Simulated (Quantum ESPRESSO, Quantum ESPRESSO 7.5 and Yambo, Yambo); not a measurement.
## GaAs (F-43m): Bethe-Salpeter spectra with Yambo

Wanted: excitons and ε₂ of GaAs (F-43m), with cost.

Main program and level: Quantum ESPRESSO 7.5 and Yambo 5.3.0; PBE and many-body steps on it, plane waves.

## 1. The structure

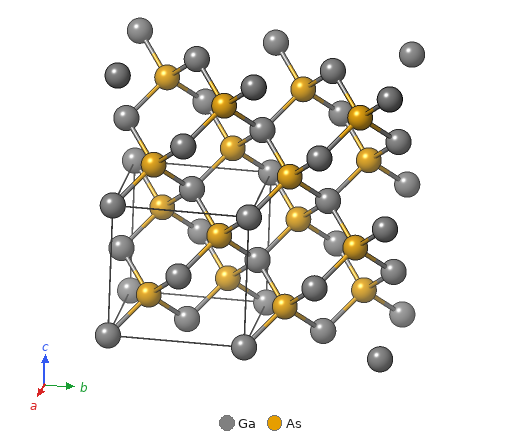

The cell as given, slightly off an axis (gallium grey, arsenic orange). 1×2×2 cells are drawn. This picture shows the conventional cell, with its axes. Bonds to atoms that aren't drawn are left out. Some periodic images of atoms are drawn too.

The cell and positions come from the Crystallography Open Database and are kept as given unless a step says otherwise.

## 2. Empty states on the mesh, 4×4×4 mesh, 210 bands

This step: Quantum ESPRESSO 7.5; DFT, PBE, plane waves, norm-conserving pseudopotentials.

The sums over transitions need many empty states on a uniform mesh; this step solves for them.

The input, pw.in:

```
&control
  calculation = 'nscf'
  prefix = 'x'
  outdir = 'o'
  pseudo_dir = 'pseudo'
/
&system
  ibrav = 0
  nat = 2
  ntyp = 2
  ecutwfc = 104.0
  nbnd = 210
  force_symmorphic = .true.
/
&electrons
  conv_thr = 1e-9
  electron_maxstep = 80
  diago_full_acc = .true.
  diago_thr_init = 5e-6
/
ATOMIC_SPECIES
  Ga 69.723 Ga.upf
  As 74.922 As.upf
CELL_PARAMETERS angstrom
  0.0000000000 2.8268500000 2.8268500000
  2.8268500000 0.0000000000 2.8268500000
  2.8268500000 2.8268500000 0.0000000000
ATOMIC_POSITIONS crystal
  Ga 0.0000000000 0.0000000000 0.0000000000
  As 0.2500000000 0.2500000000 0.2500000000
K_POINTS automatic
  4 4 4 0 0 0
```

The run is started by

```sh
> OMP_NUM_THREADS=1 mpirun -n 4 pw.x -nk 4 -in pw.in > pw.out
```

Log:

```text
Program PWSCF v.7.5 starts

     This program is part of the open-source Quantum ESPRESSO suite
     for quantum simulation of materials; please cite
         "P. Giannozzi et al., J. Phys.:Condens. Matter 21 395502 (2009);
         "P. Giannozzi et al., J. Phys.:Condens. Matter 29 465901 (2017);
         "P. Giannozzi et al., J. Chem. Phys. 152 154105 (2020);
     in publications or presentations arising from this work. More details at

     Atomic positions and unit cell read from directory:
     o/x.save/

     Message from routine setup:
[...]
-174.9302-133.8473-118.3121-118.3121-118.3121 -84.5717 -84.5717 -84.5717
[...]
66.3909  66.3909  66.8454  68.4226  68.4226  68.6866  68.6866  68.7091
     [... 15 further rows ...]
   146.3340 146.7244 146.7244 147.8473 149.9770 149.9913 149.9913 150.4310
   151.3738 151.3738

          k = 0.3536 0.0000 0.0000 (  5457 PWs)   bands (ev):

     [... further k-points ...]

     highest occupied, lowest unoccupied level (ev):     9.8275   10.3456

     XML data file, pseudopotentials, collected wavefunctions

=------------------------------------------------------------------------------=
   JOB DONE.
=------------------------------------------------------------------------------=
```

The job ended after 24 s (4 MPI ranks of Arm Neoverse V1, shared host; peak memory 0.6 GiB; 95 s of CPU time).

This step gave:

```yaml
gap: 0.5181 eV
k_of_the_valence_top: 0, 0, 0
k_of_the_conduction_bottom: 0, 0, 0
least_direct_gap: 0.5181 eV
k_points_computed: 8
lowest_point_of_the_top_converged_band_above_the_valence_top: 137.6153 eV
```

On this mesh the gap is 0.518 eV.

The density comes from a self-consistent run that is not shown.

## 3. Conversion and set-up

This step: Yambo 5.3.0; conversion and set-up on PBE, plane waves, norm-conserving pseudopotentials.

The states are converted to the many-body program's format and the q mesh is built.

The run is started by

```sh
> (cd o/x.save; p2y > p2y.log; mv SAVE ../..); yambo > setup.log
```

Log:

```text
 Yambo, version 5.3.0

 [02] CORE Variables Setup
 =========================

  [02.01] Unit cells
  ==================

  Cell kind             :  FCC
  Atoms in the cell     :  Ga  As
  number of Ga atoms    :  1
  number of As atoms    :  1

  List of atomic masses
  Mass of Ga    :  69.72300
  Mass of As    :  74.92200

  List of atomic coordinates    : [cc]
  Ga1       :  0.000000  0.000000  0.000000  order 1
  As1       :  2.670986  2.670986  2.670986  order 2

  Alat factors          :  5.341972  5.341972  5.341972 [a.u.]
  Direct lattice volume :  304.8842 [a.u.]
[...]
==========================================

 IBZ Q-points                                      :   8
 BZ  Q-points                                      :   64

 K/Q-points units:
 rlu = crystal or reduced units; cc = cartesian coordinates; iku = interal k-units

 Q [1]          [rlu]:  0.000000  0.000000  0.000000
 Q [2]          [rlu]: -0.91587E-18 -0.91587E-18  0.25000
 Q [3]          [rlu]:  0.18317E-17  0.18317E-17 -0.50000
[...]
Q [7]          [rlu]:  0.52231E-17 -0.50000     -0.50000
 Q [8]          [rlu]:  0.250000 -0.500000 -0.250000

  [03.01] X indexes
  =================

   [03.01.01] Sigma indexes
   ========================

 [06] Game Over & Game summary
```

## 4. Screening and self-energy, 4×4×4 mesh, 210 bands, screening to 210.9 eV

G0W0 replaces the xc potential by the self-energy, built once from these orbitals. Only a window of levels is corrected, while the sums run over the empty bands that the input names.

This step: G0W0 on PBE, plane waves, norm-conserving pseudopotentials.

The input, gw1.in:

```
HF_and_locXC
gw0
dyson
ppa
em1d
rim_cut
RandQpts= 1000000
RandGvec= 1 RL
EXXRLvcs= 104 Ry
VXCRLvcs= 416 Ry
Chimod= "HARTREE"
% BndsRnXp
 1 | 210 |
%
NGsBlkXp= 15.5 Ry
% LongDrXp
 1 | 1 | 1 |
%
% GbndRnge
 1 | 210 |
%
DysSolver= "n"
ExtendOut
PPAPntXp= 27.21138 eV
% QPkrange
 1 | 8 | 20 | 26 |
%
```

The run is started by

```sh
> OMP_NUM_THREADS=1 mpirun -n 4 yambo -F gw1.in -J gw1 -C gw1 > gw1.log
```

Log:

```text
 Yambo, version 5.3.0

 [02] CORE Variables Setup
 =========================

  [... cell, symmetries and grids as in the set-up ...]

  [02.05] Energies & Occupations
  ==============================

  [X] === General ===
  [X] Electronic Temperature                        :  0.000000  0.000000 [eV K]
  [X] Bosonic    Temperature                        :  0.000000  0.000000 [eV K]
  [X] Finite Temperature mode                       : no
  [X] El. density                                   :  0.97390E+24 [cm-3]
[...]
Sx RL components                                 :   5601

   QP @ state[ 1 ] K range                          :   1   8
   QP @ state[ 1 ] b range                          :  20  26
   GF energies kind                                 : Perdew, Burke & Ernzerhof(X)+Perdew, Burke & Ernzerhof(C)
   GF WF`s kind                                     : Perdew, Burke & Ernzerhof(X)+Perdew, Burke & Ernzerhof(C)
   Xs energies kind                                 : Perdew, Burke & Ernzerhof(X)+Perdew, Burke & Ernzerhof(C)
   Xs WF`s kind                                     : Perdew, Burke & Ernzerhof(X)+Perdew, Burke & Ernzerhof(C)

 [11] Game Over & Game summary
```

Hardware: 4 MPI ranks.

Numbers from this step:

- G0W0 gap on the mesh: 1.142 eV
- starting gap on the mesh: 0.5181 eV
- k of the valence top: 0, 0, 0
- k of the conduction bottom: 0, 0, 0
- least direct G0W0 gap on the computed points: 1.142 eV

The gap on the mesh goes from 0.52 eV to 1.14 eV, a correction of +0.62 eV.

The gap opens by 0.623 eV; the next steps shift the empty bands rigidly by 0.623 eV.

## 5. Excitons

Light makes an electron and a hole together. The Bethe-Salpeter equation adds their screened attraction and their exchange, in a window of bands around the gap.

This step: Bethe-Salpeter equation on PBE with a scissors shift, plane waves, norm-conserving pseudopotentials.

The input, bse3.in:

```
optics
bss
bse
em1s
dipoles
rim_cut
RandQpts= 1000000
RandGvec= 1 RL
Chimod= "HARTREE"
BSKmod= "SEX"
BSEmod= "resonant"
BSSmod= "d"
BSENGexx= 30 Ry
BSENGBlk= 6 Ry
% BSEQptR
 1 | 1 |
%
% BSEBands
 20 | 26 |
%
% BEnRange
 0 | 6 | eV
%
% BDmRange
 0.1 | 0.1 | eV
%
BEnSteps= 121
% BLongDir
 1 | 0 | 0 |
%
% BndsRnXs
 1 | 109 |
%
NGsBlkXs= 6 Ry
% LongDrXs
 1 | 1 | 1 |
%
% KfnQP_E
 0.623 | 1.0 | 1.0 |
%
WRbsWF
```

The run is started by

```sh
> OMP_NUM_THREADS=1 mpirun -n 4 yambo -F bse3.in -J bse3 -C bse3 > bse3.log
```

Log:

```text
 Yambo, version 5.3.0

 [02] CORE Variables Setup
 =========================

  [... cell, symmetries and grids as in the set-up ...]

  [02.05] Energies & Occupations
  ==============================

  [X] === General ===
  [X] Electronic Temperature                        :  0.000000  0.000000 [eV K]
  [X] Bosonic    Temperature                        :  0.000000  0.000000 [eV K]
  [X] Finite Temperature mode                       : no
  [X] El. density                                   :  0.97390E+24 [cm-3]
  [X] Fermi Level                                   :  9.827511 [eV]

  [X] === Gaps and Widths ===
  [X] Conduction Band Min                           :  0.518057 [eV]
  [X] Valence Band Max                              :  0.000000 [eV]
  [X] Filled Bands                                  :  22
  [X] Empty Bands                                   :   23  210
  [X] Direct Gap                                    :  0.518057 [eV]
  [X] Direct Gap localized at k                     :  1
  [X] Indirect Gap                                  :  0.518057 [eV]
  [X] Indirect Gap between kpts                     :  1  1
  [X] Last valence band width                       :  3.339194 [eV]
  [X] 1st conduction band width                     :  4.106600 [eV]

 [03] Transferred momenta grid and indexing
 ==========================================

 [BZ sampling] Q-grid is User defined and/or read from the database

 IBZ Q-points                                      :   8
 BZ  Q-points                                      :   64

 K/Q-points units:
 rlu = crystal or reduced units; cc = cartesian coordinates; iku = interal k-units

 Q [1]          [rlu]:  0.000000  0.000000  0.000000
 Q [2]          [rlu]: -0.91587E-18 -0.91587E-18  0.25000
 Q [3]          [rlu]:  0.18317E-17  0.18317E-17 -0.50000
 Q [4]          [rlu]: -0.26116E-17  0.25000      0.25000
 Q [5]          [rlu]:  0.71282E-16  0.25000      0.50000
 Q [6]          [rlu]:  0.18317E-17  0.25000     -0.25000
 Q [7]          [rlu]:  0.52231E-17 -0.50000     -0.50000
 Q [8]          [rlu]:  0.250000 -0.500000 -0.250000

  [03.01] X + BSE indexes
  =======================

   [03.01.01] Sigma indexes
   ========================

 [04] Coloumb potential Random Integration (RIM)
 ===============================================

  [04.01] RIM initialization
  ==========================

  * Diagonal components only detected *

  8 x (sBL volume)        :  0.101699 [a.u.]
  sBZ random points       :  1000000
  Points outside the sBZ  :   7987327
  RL volume               :  0.813588 [a.u.]
  Integrated volume       :  0.814879 [a.u.]

  [04.02] RIM integrals
  =====================

  Gamma point sphere radius             :  0.084669 [a.u.]
  Points outside the sphere             :   799513
  [Int_sBZ(q=0) 1/q^2]*(Vol_sBZ)^(-1/3) =:  7.764325
                                 should be <:  7.795600

  Summary of Coulomb integrals for non-metallic bands |Q|[au] RIM/Bare

  Q [1] 0.100000E-4 0.995988 * Q [2] 0.254653 1.066317
  Q [4] 0.294048 1.065091 * Q [6] 0.415847 1.027759
  Q [5] 0.487623 1.020584 * Q [3] 0.509306 1.018268
  Q [7] 0.588096 1.014689 * Q [8] 0.657511 1.011648

 [05] External/Internal QP corrections
 =====================================

 [QP_apply] Action to be applied: USER defined scissor

  [05.01]  QP corrections report
  ==============================

  [K+QP] === General ===
  [K+QP] Electronic Temperature                     :  0.000000  0.000000 [eV K]
  [K+QP] Bosonic    Temperature                     :  0.000000  0.000000 [eV K]
  [K+QP] Finite Temperature mode                    : no
  [K+QP] El. density                                :  0.97390E+24 [cm-3]
  [K+QP] Fermi Level                                :  0.000000 [eV]

  [K+QP] === Gaps and Widths ===
  [K+QP] Conduction Band Min                        :  1.141057 [eV]
  [K+QP] Valence Band Max                           :  0.000000 [eV]
  [K+QP] Filled Bands                               :  22
  [K+QP] Empty Bands                                :   23  210
  [K+QP] Direct Gap                                 :  1.141057 [eV]
  [K+QP] Direct Gap localized at k                  :  1
  [K+QP] Indirect Gap                               :  1.141057 [eV]
  [K+QP] Indirect Gap between kpts                  :  1  1
  [K+QP] Last valence band width                    :  3.339194 [eV]
  [K+QP] 1st conduction band width                  :  4.106600 [eV]

  [coarse-grid] Minimum Bare Gap        [ev]:  0.518057
  [coarse-grid] Minimum Gap Correction  [ev]:  0.623000

  Eqp @ K [1]
  -184.7577 -143.6748 -128.1396 -128.1396 -128.1396  -94.3994  -94.3994  -94.3994
  -35.15048 -35.15048 -35.15048 -35.14141 -35.14141 -14.79439 -14.79439 -14.79439
   -14.717      -14.717      -12.726     -0.49097E-09 -0.12271E-09   0.0000       1.1411       4.3597
    4.35966   4.35966   8.22483  10.78504  10.78504  12.19124  12.19124  12.19124
   15.18553  26.31681  26.31681  26.31681  27.30862  27.30862  27.30862  27.54813
   27.54813  27.54813  28.54346  28.54346  35.70855  40.27610  40.27610  40.27610
  Eqp @ K [2]
[...]
Eqp @ K [3]
[...]
Eqp @ K [4]
[...]
Eqp @ K [5]
[...]
[... 2 further k-points ...]
  Eqp @ K [8]
[...]
6.03852   6.67396  11.70191  12.90580  13.93558  14.38987  17.45590  18.37983
   18.45157  18.96787  20.35794  21.62289  22.09832  23.64552  25.23733  25.52402
   26.98333  27.07686  27.55805  27.83277  27.98374  29.00310  35.15183  35.45955

 [06] Dipoles
 ============

  [06.01] Setup: observables and procedures
  =========================================

  [WARNING] [r,Vnl^pseudo] included in position and velocity dipoles.

  [WARNING] In case H contains other non local terms, these are neglected

 [07] Static Dielectric Matrix
 =============================

 [WR./bse3//ndb.em1s]------------------------------------------------------------
  Brillouin Zone Q/K grids (IBZ/BZ)                :    8   64    8   64
  RL vectors                                       :   6567 [WF]
  Coulomb cutoff potential                         : none
  Electronic Temperature                           :  0.000000 [K]
  Bosonic    Temperature                           :  0.000000 [K]
  Static diel. fun.  energies                      : Perdew, Burke & Ernzerhof(X)+Perdew, Burke & Ernzerhof(C)
  wavefunctions                                    : Perdew, Burke & Ernzerhof(X)+Perdew, Burke & Ernzerhof(C)
  Global Gauge                                     : length
  X matrix size                                    :   89
  X band range                                     :    1  109
  X e/h energy range                               : -1.000000 -1.000000 [eV]
  X Time ordering                                  : T
  X Hxc Kernel                                     : HARTREE
  X Drude frequency                                :  0.000000  0.000000
  X poles                                          :  100.0000 [o/o]
  RL vectors in the sum                            :   6567
  [r,Vnl] included                                 : yes
  Field direction                                  :  0.577350E-5  0.577350E-5  0.577350E-5
  BZ energy Double Grid                            : no
  BZ energy DbGd points                            : 0
  BZ Q point size factor                           : -1.000000
  X Optical Averaged directions                    : none

 [08] Bethe Salpeter Equation driver
 ===================================

  [08.01] Bethe Salpeter Equation @q1
  ===================================

   [08.01.01] Transition pre-analysis @q1
   ======================================

   [08.01.02] Transition Groups build-up @q1
   =========================================

   [BSK] Transition groups (total):  16
   [BSK] Size (resonant):   768
   [BSK]         (total):   768
   [BSK] N. of matrices :  1

   [08.01.03] Loading Dipoles @q1
   ==============================

   [08.01.04] Independent Particles properties @q1
   ===============================================

   ==========================================================

   [BSE] Exchange components :   893
   [BSE] Correlation components :    89   387

    [08.01.05.01] Screened interaction header I/O
    =============================================

    [08.01.05.02] Main kernel loop
    ==============================

    [08.01.05.03] Wave-Function Phases
    ==================================

    [BSE] WF phases found       :  50.70685 [o/o]

   [08.01.06] BSE solver(s) @q1
   ============================

   [08.01.07] Diago Solver @q1
   ===========================

 [11] Game Over & Game summary
```

This step gave:

```yaml
transitions_in_the_window: 768
direct_gap_of_the_transition_levels: 1.141 eV
lowest_state: 1.130 eV
first_strong_exciton_over_a_fiftieth_of_the_strongest_listed: 1.130 eV
binding_of_the_lowest_state_below_the_direct_gap: 0.01056 eV
coulomb_term_of_one_mesh_cell: 0.02382 eV
```

The binding is 0.44 times the screened Coulomb term of one mesh cell (0.02 eV), so it is not shown settled.

The lowest state lies at 1.130 eV, 0.011 eV under the direct gap.

Lines within 3 meV are set at the lowest of them, and the highest group, which the list may cut short, is left out; lines within 3 meV are set at the lowest of them, and the highest group, which the list may cut short, is left out. Exciton lines, with heights relative to the strongest:

```tsv
position (eV)	lines merged	strength, relative
1.131	3	100
2.637	3	49
2.678	3	0.0
2.709	2	0.0
2.758	3	0.1
```

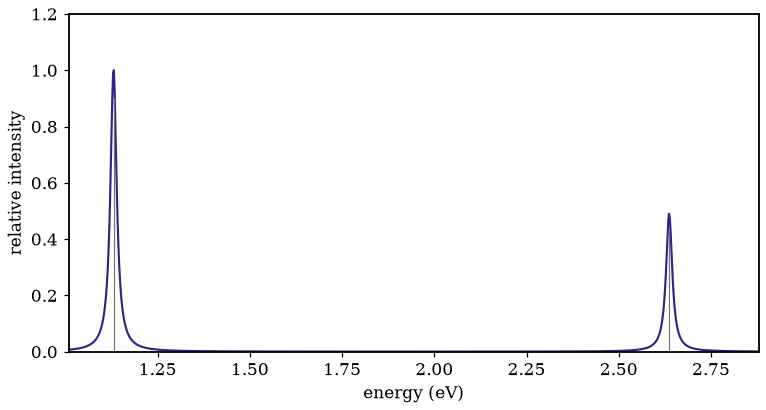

The exciton spectrum, broadened with Lorentzians of width 0.020 eV; bars mark the lines.

The ε₂ has structure finer than the step of the table below, so its rows give means over 0.5 eV, whole bins alone (the curve runs from 0 to 6 eV). Peaks (eV: height): BSE 1.15: 322, 2.65: 161, 4.55: 52.4; no electron-hole interaction 1.15: 300, 2.75: 154, 4.85: 72.5.

Field along x; broadening 0.1 eV; transition window only. Limits: finite bands, cutoff and mesh; screening runs away on this mesh; no spin-orbit coupling; coarse k mesh; exciton not shown settled in the k mesh. ε₂ against photon energy; means over each step:

```tsv
photon energy (eV)	BSE	no electron-hole interaction
0.5	10.1	8.81
1.0	146	130
1.5	37.8	36.8
2.0	9.55	7.59
2.5	72.2	41.9
3.0	20.2	46.0
3.5	4.45	4.97
4.0	14.2	9.32
4.5	43.0	38.2
5.0	13.8	36.8
5.5	4.50	8.68
```

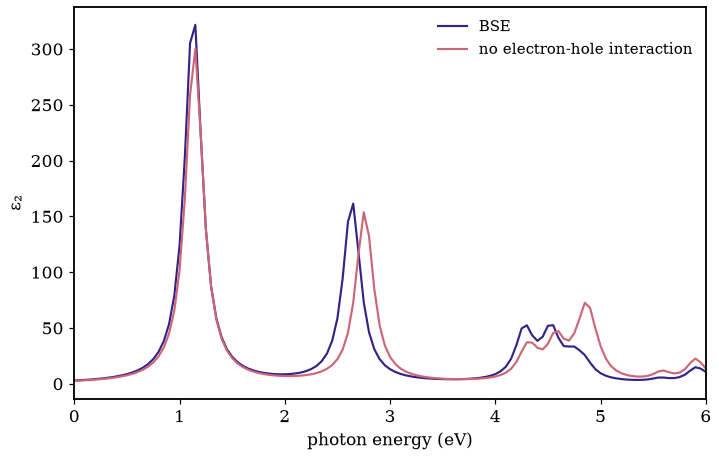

ε₂ against photon energy.

[end of part 1 of 3]

[Paths, hosts, dates, memory and timing lines, banners, echoed tables and standing remarks are left out of the program output.]

[Logs are printed without paths, hosts, clocks, repeated set-up lines and the standing remarks that a program may print on its own settings, such as how far it seeks lower states.]

[Runs of the session that timed out or met a known fault of the program may be left out.]

[Hosts, paths, dates, database ids (printed as entryN), source tags and the programs' standing remarks are cut or masked in the printed files.]
